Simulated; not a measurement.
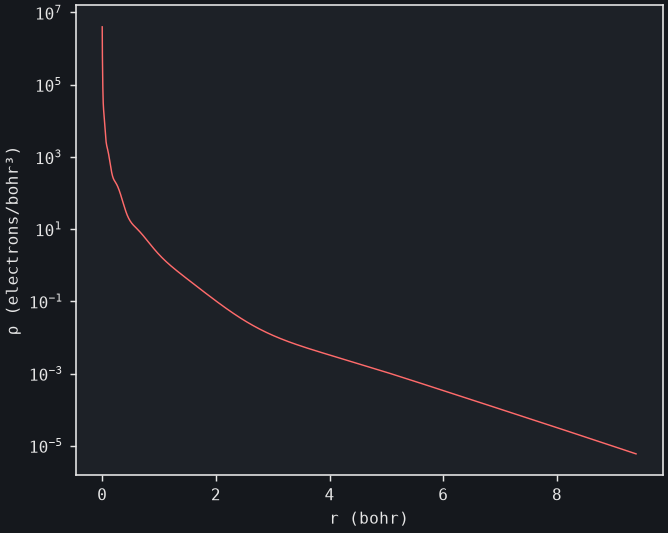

System: atomic californium (Cf), configuration [Rn] 5f10 7s2 (high spin). Theory: scalar-relativistic Kohn-Sham, Wu-Cohen GGA, spin-polarised, spherical densities, finite nucleus (computed with the in-house radial solver).

The plot shows the electron density ρ(r) on a logarithmic scale.

**Describe it and give its main numbers.**

The density falls from 4.0×10⁶ electrons/bohr³ at the inner end (r = 0.00051 bohr) to 0.001 at r = 5.07 bohr, a common measure of the size of an atom or ion. The steps in the slope mark the shells; the radial density has its minima at 0.016, 0.068 and 0.19 bohr.

Cost: the run behind this took 0.47 s of wall time on one thread of Arm Neoverse N1. The host was shared, so the time is rough.
